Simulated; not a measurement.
## Single-point calculation of GaAs

- system: GaAs (8 atoms in the cell)
- method: DFT r2SCAN, scalar-relativistic, plane waves, PAW, no spin polarisation

The structure derives from an entry of the Crystallography Open Database. It belongs to a series of runs on one base structure; here: all atoms moved at random (sigma 0.03 A a component), cell strained at random (sigma 0.01). Figures and captions count atoms from 1; the log counts them from 0 in places.

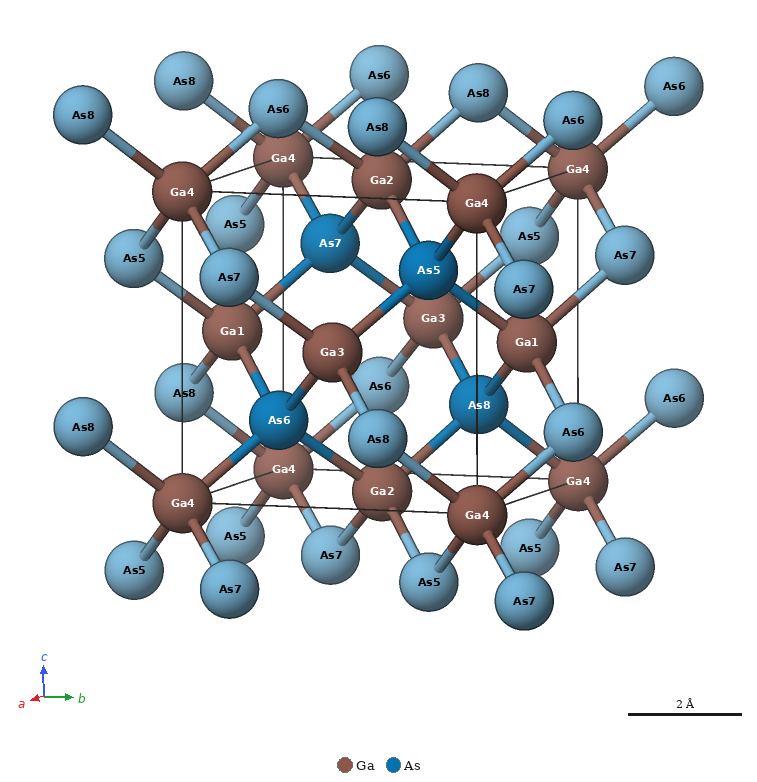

**Figure 1.** The input geometry (ball-and-stick view of the cell of the calculation, set on other vectors, seen slightly off an axis; neighbours outside the cell are drawn fainter; atoms are numbered from 1 in the order of the input). An atom can appear more than once, as a periodic image.

The input:
```yaml
crystal:
  lattice:
    - [5.5753164896, -0.0023888274, -0.043351095]
    - [0.0023888274, -5.5915324393, -0.0107354362]
    - [0.043351095, -0.0107354362, -5.5701709184]
  atoms:
    - { symbol: Ga, position: [0.0008804683, 0.4970388553, 0.50800452] }
    - { symbol: Ga, position: [0.5024396861, -0.001497057, 0.488825865] }
    - { symbol: Ga, position: [0.5109115214, 0.5002901987, 0.0037057828] }
    - { symbol: Ga, position: [0.001610844, -0.0029652907, 0.003247901] }
    - { symbol: As, position: [0.7468998747, 0.7437926111, 0.7403416421] }
    - { symbol: As, position: [0.24375795, 0.2456261891, 0.7575565783] }
    - { symbol: As, position: [0.2445206845, 0.7576141985, 0.2479610643] }
    - { symbol: As, position: [0.748978971, 0.2601002949, 0.2503566466] }
basis:
  ecutwfc: 500
kpoints:
  mp_grid: { grid: [6, 6, 6] }
hamiltonian:
  xc: r2scan
scf:
  occupations: { method: gaussian, width: 0.05 }
output:
  forces: true
  stress: true
  eigenvalues: true
```

Hardware: 1 thread of Intel Xeon @ 2.70GHz, 189 GiB of memory available, shared host.

Command:
```bash
dft run input.yaml --threads 1 --pin off --max-ram 2560MiB --backend cpu --events-out ev --progress --plain --runs-dir out
```

Log:
```
Engine: dft, x86_64-unknown-linux-gnu
Pseudopotentials: kind: paw
Pseudopotential: Ga, paw, valence charge 13, recommended cutoff 500 eV (meta_gga), Ga.paw
Pseudopotential: As, paw, valence charge 15, recommended cutoff 500 eV (meta_gga), As.paw
Functional definition: r2SCAN
  parameter k0 = 0.174
  parameter k1 = 0.065
  parameter a1 = 4.9479
  exchange = r2scan_x(k0 = k0, k1 = k1, a1 = a1)
  correlation = r2scan_c
Crystal: 8 atoms, lattice volume = 173.636 Å³
Basis set: ecut = 500 eV, 4399 PW (Γ), exchange–correlation on 180×180×180 points (64 copies of the dense FFT grid, shifted against one another)
Bands: 68, of which v1, the nominal top of the filled ones, is band 56 counted from 1 (55 counted from 0)
Symmetry: 1 space group operations
Space group: P1 (ITA 1), of the structure as read, at distance tolerance 5.6e-5 Å
k-points: 112 of 216 (time reversal used)
Non-local potential: Ga, projectors of the file, l = 0: 2, l = 1: 2, l = 2: 3, l = 3: 1
Non-local potential: As, projectors of the file, l = 0: 2, l = 1: 2, l = 2: 3, l = 3: 1
PAW form: soft (Blöchl's): semilocal exchange-correlation on the pseudo side does not see the compensation charge
PAW frozen core: Ga, regenerated for the run's functional (the file was generated under x = pbe(κ = 0.804, μ = 0.2195149727645171), c = pbe(β = 0.06672455060314922))
PAW frozen core: As, regenerated for the run's functional (the file was generated under x = pbe(κ = 0.804, μ = 0.2195149727645171), c = pbe(β = 0.06672455060314922))
PAW one-centre angular grid: Ga, 590 points (default); XC on 160 Gauss nodes
PAW one-centre angular grid: As, 590 points (default); XC on 160 Gauss nodes
Initial density: superposition of atomic densities (neutral atoms: chi_scale 0, normalization atom), corrected by the library's trained network
Initial wavefunctions: pseudopotential atomic-orbital guess
Functional: x = r2scan, c = r2scan; τ floored in thin density (d = 2e-4 eV/Å³)
SCF iter   1: F=—  HF=-34622.716961 eV  |F-HF|=—  |Δ(HF+E_count)|=         —  Δρ=8.08e-3  dr2=4.36e-2  dr2_τ=2.09e-2  ethr=1.77e-3  ⟨swp⟩=6.5  Hψ=27258  notcnv=0  defer=12
preconditioner: auto → Resta (q_TF=auto, 2.536 Å⁻¹)  ε∞=3.3  [insulator: Δε(μ)=1.093 eV  Ē_g=15.649 eV  σ=0.050 eV  W_gap=1.00  n_scr=52 (ndim 8)  ℏωp=23.9 eV  f_vac=0.077  D(μ)=0.00/eV (n_scr^D=0)  ε∞_Penn≈3.3]
SCF iter   2: F=—  HF=-34622.762604 eV  |F-HF|=—  |Δ(HF+E_count)|=   4.56e-2  Δρ=1.90e-3  dr2=3.98e-3  dr2_τ=1.63e-4  ethr=3.89e-5  ⟨swp⟩=2.1  Hψ=15725  notcnv=0  defer=745
SCF iter   3: F=—  HF=-34622.761799 eV  |F-HF|=—  |Δ(HF+E_count)|=   8.05e-4  Δρ=1.76e-3  dr2=2.30e-3  dr2_τ=1.17e-5  ethr=3.55e-6  ⟨swp⟩=2.0  Hψ=10862  notcnv=0  defer=409
automatic band count: iteration 3 solves 65 bands in place of 68: the levels show a gap, and the empty bands left out lie too high to hold charge; the band table lists the bands solved (type scf.n_extra_bands for more)
SCF iter   4: F=—  HF=-34622.762267 eV  |F-HF|=—  |Δ(HF+E_count)|=   4.68e-4  Δρ=2.35e-4  dr2=8.02e-5  dr2_τ=2.37e-6  ethr=2.05e-6  ⟨swp⟩=3.0  Hψ=13668  notcnv=0  defer=409
SCF iter   5: F=—  HF=-34622.762203 eV  |F-HF|=—  |Δ(HF+E_count)|=   6.41e-5  Δρ=9.28e-5  dr2=1.19e-5  dr2_τ=3.31e-7  ethr=7.16e-8  ⟨swp⟩=2.0  Hψ=13143  notcnv=0  defer=409
SCF iter   6: F=—  HF=-34622.762212 eV  |F-HF|=—  |Δ(HF+E_count)|=   8.82e-6  Δρ=3.44e-5  dr2=3.10e-6  dr2_τ=3.07e-8  ethr=1.06e-8  ⟨swp⟩=2.0  Hψ=10903  notcnv=0  defer=409
SCF iter   7: F=—  HF=-34622.762213 eV  |F-HF|=—  |Δ(HF+E_count)|=   1.47e-6  Δρ=9.87e-6  dr2=2.78e-7  dr2_τ=1.44e-9  ethr=2.77e-9  ⟨swp⟩=2.0  Hψ=8663  notcnv=0  defer=409
SCF iter   8: F=-34622.762213 eV  HF=-34622.762213 eV  |F-HF|=9.18e-8  |Δ(HF+E_count)|=   7.47e-9  Δρ=4.78e-6  dr2=3.26e-8  dr2_τ=2.93e-10  ethr=8.93e-11  ⟨swp⟩=9.2  Hψ=29457  notcnv=0
SCF 1 converged in 8 iterations: F = -34622.762213 eV  dr2 = 3.26e-8
  greatest PAW one-centre occupation: 0.999 electrons in one spin orbital (limit 2), on the As atom at site 6 (counted from 0), in its partial waves of l = 2
SCF converged after 8 iterations
Free energy (F): -34622.762213 eV
Harris-Foulkes:  -34622.762213 eV  (|F-HF|=9.18e-8)
Internal energy: -34622.762213 eV  (E = F + TS)
E sigma→0 (E₀):  -34622.762213 eV
Fermi energy:    9.228967 eV
--- Per-component energies (eV) ---
  E_band       = -1272.066649
  E_kinetic    = 879.399586
  E_local      = -15453.880355  (includes V_loc(G=0)·N_el)
  E_nonlocal   = -972.203163
  E_hartree    = 7821.883282
  E_xc         = -549.363617
  E_vxc        = -579.732676  (∫ρ·V_xc dr)
  E_paw        = -15406.496723  (= ΣΔE_a)
  E_vpaw       = -819.599787  (= ΣTr[D̂ρ^β])
  E_aug_tail   = -0.000191  (compensation charges beyond the density's cutoff)
  E_vtau       = 30.184890  (kinetic-family band-sum trace: ∫τ·v_τ [+ j·A + Jᵃ·Aᵃ] dr)
  E_ewald      = -10933.659121
  E_core_change = -8.441910  (= ΣΔE_core)
  E_smearing   = -0.000000  (= −TS)
  E_closure    = -0.000000  (closes the sum)
  Σ components = -34622.762213   (vs F -34622.762213, Δ=0.00e0)
--- Forces (eV/Å), atoms counted from 1 ---
  atom   1  Ga     0.36275755     0.07477866     0.37121931
  atom   2  Ga    -0.37312240    -0.24465739    -0.52089419
  atom   3  Ga    -1.05095745    -0.16501750     0.35811519
  atom   4  Ga    -0.85953054     0.00441912     0.31284354
  atom   5  As     0.09245931    -0.79217987    -0.50357385
  atom   6  As     0.89852149    -0.24044548     0.34255917
  atom   7  As     0.41147875     0.79663724    -0.21662352
  atom   8  As     0.51839653     0.56645892    -0.14364982
  max |Σ_I F_I| component: 6.29e-6 eV/Å
--- Stress (GPa, compression-positive) ---
        4.104948       0.470976       0.705335
        0.470976       3.918818      -1.724928
        0.705335      -1.724928       4.193781
  P = ⅓ Tr σ = 4.0725 GPa (40.725 kbar)
--- Band table (eV; the first three rows and the last of 112) ---
  k-point 0: bands = ["-27.4141", "-27.4080", "-27.4016", "-27.3923", "-27.3899", "-27.3620", "-27.3600", "-27.3591", "-27.3541", "-27.3530", "-27.3461", "-27.3453", "-27.3425", "-27.3382", "-27.3353", "-27.2815", "-27.2764", "-27.2671", "-27.2608", "-27.2588", "-6.9767", "-6.9671", "-6.9548", "-6.8284", "-6.8214", "-6.8152", "-6.7719", "-6.7657", "-6.7601", "-6.7565", "-6.7540", "-6.7518", "-6.7506", "-6.7488", "-6.7455", "-6.7201", "-6.7194", "-6.7092", "-6.6993", "-6.6975", "-5.0243", "-2.2756", "-2.2268", "-2.1466", "1.2750", "1.3180", "1.3435", "5.4463", "5.5237", "5.5289", "5.5738", "5.6310", "5.7124", "8.3035", "8.5152", "8.6491", "9.8088", "10.0270", "10.1600", "10.2457", "10.3770", "10.4729", "10.5661", "12.4144", "12.5936"]
  k-point 1: bands = ["-27.4141", "-27.4080", "-27.4016", "-27.3923", "-27.3899", "-27.3621", "-27.3599", "-27.3591", "-27.3541", "-27.3531", "-27.3461", "-27.3453", "-27.3425", "-27.3382", "-27.3354", "-27.2815", "-27.2764", "-27.2671", "-27.2608", "-27.2588", "-6.9725", "-6.9632", "-6.9501", "-6.8397", "-6.8183", "-6.8135", "-6.7755", "-6.7693", "-6.7637", "-6.7585", "-6.7552", "-6.7519", "-6.7503", "-6.7457", "-6.7453", "-6.7218", "-6.7185", "-6.7108", "-6.7008", "-6.6987", "-4.9020", "-2.5731", "-2.2464", "-2.1536", "1.3453", "1.3673", "1.8221", "5.2046", "5.2825", "5.3886", "5.4690", "5.6866", "5.7030", "7.3753", "8.1245", "8.1518", "10.1136", "10.5539", "10.7239", "10.7837", "10.8938", "11.0290", "11.1443", "12.1931", "13.0755"]
  k-point 2: bands = ["-27.4141", "-27.4080", "-27.4016", "-27.3922", "-27.3899", "-27.3621", "-27.3598", "-27.3590", "-27.3540", "-27.3534", "-27.3461", "-27.3453", "-27.3425", "-27.3383", "-27.3354", "-27.2815", "-27.2764", "-27.2671", "-27.2608", "-27.2588", "-6.9642", "-6.9540", "-6.9353", "-6.8709", "-6.8085", "-6.8041", "-6.7845", "-6.7786", "-6.7717", "-6.7659", "-6.7600", "-6.7576", "-6.7445", "-6.7391", "-6.7383", "-6.7269", "-6.7165", "-6.7150", "-6.7046", "-6.7015", "-4.5479", "-3.2843", "-2.2128", "-2.1193", "1.4544", "1.4712", "2.9579", "4.7880", "4.8554", "5.0138", "5.0951", "5.8208", "6.0558", "6.1034", "7.3775", "7.4074", "10.2893", "11.3205", "11.4694", "11.9207", "12.1019", "12.2548", "12.4108", "12.5684", "14.2489"]
  k-point 111: bands = ["-27.4141", "-27.4080", "-27.4016", "-27.3922", "-27.3899", "-27.3621", "-27.3598", "-27.3590", "-27.3538", "-27.3537", "-27.3461", "-27.3453", "-27.3425", "-27.3383", "-27.3354", "-27.2815", "-27.2764", "-27.2671", "-27.2608", "-27.2588", "-6.9454", "-6.9374", "-6.9295", "-6.9130", "-6.8068", "-6.8043", "-6.8020", "-6.7974", "-6.7903", "-6.7889", "-6.7860", "-6.7789", "-6.7217", "-6.7202", "-6.7197", "-6.7180", "-6.7162", "-6.7152", "-6.7033", "-6.7012", "-3.1487", "-3.0832", "-3.0273", "-2.9098", "1.2657", "1.4139", "1.5260", "1.6006", "6.9962", "7.0658", "7.1740", "7.1882", "7.2516", "7.3459", "7.4375", "7.5059", "9.8697", "9.9323", "10.0352", "10.1317", "13.1948", "13.2383", "13.3682", "13.5167", "13.5466"]
```

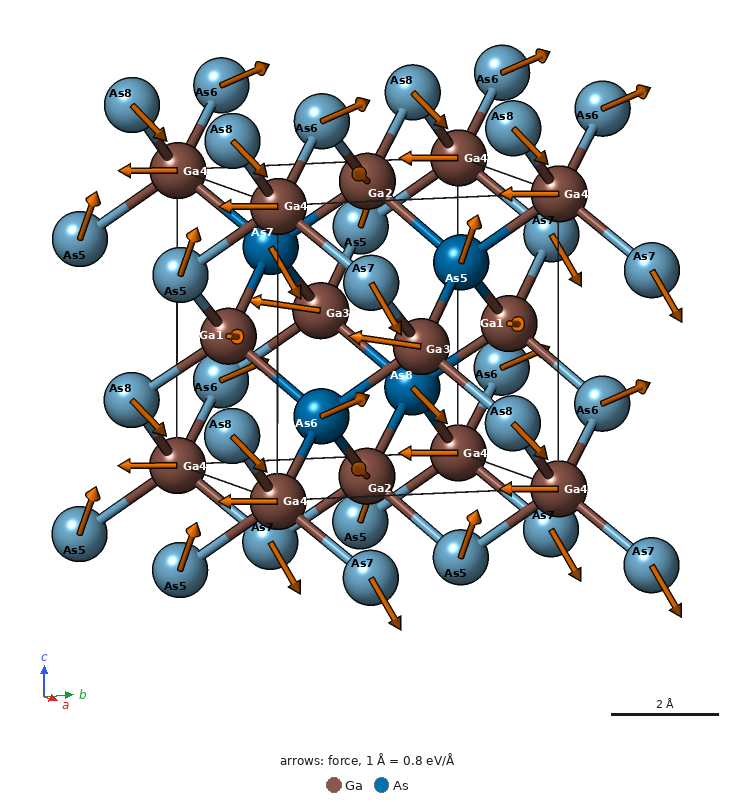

**Figure 2.** Forces on the atoms as orange arrows (ball-and-stick view of the cell of the calculation, set on other vectors, seen slightly off an axis; neighbours outside the cell are drawn fainter; atoms are numbered from 1 in the order of the input). The largest act on Ga3 (1.12 eV/Å); As6 (0.99 eV/Å); As5 (0.94 eV/Å); As7 (0.92 eV/Å), among others. The geometry is not a stationary point of this energy.

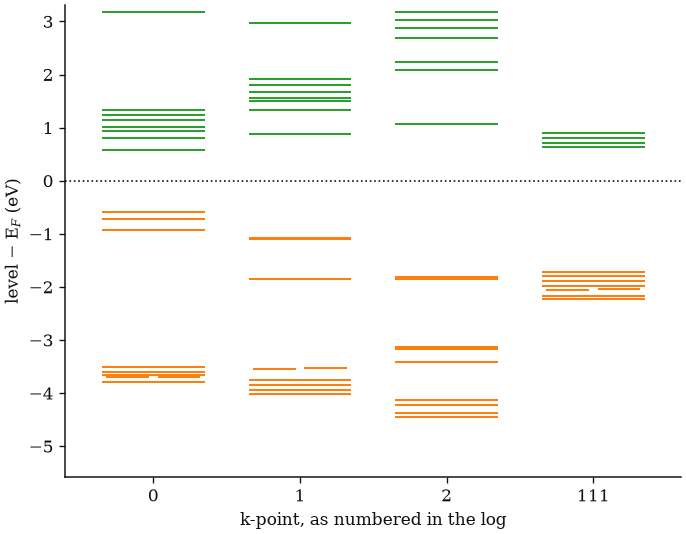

**Figure 3.** Kohn–Sham levels near the Fermi level (dotted) at the few k-points that the log prints; levels within 0.02 eV of each other stand side by side. Among these points the highest filled and lowest empty levels are 1.16 eV apart, which is the gap on the mesh.

Key numbers:

```csv
quantity,value
outcome,converged
space group (tolerance 0.01 Å),P1 (1)
electrons treated,112
free energy,−34622.7622 eV
Fermi energy,9.229 eV
gap on the k-point mesh,1.16 eV
pressure,4.07 GPa
largest force (length of the vector),1.122 eV/Å
wall time,3.2 min
peak memory,1.5 GiB
```
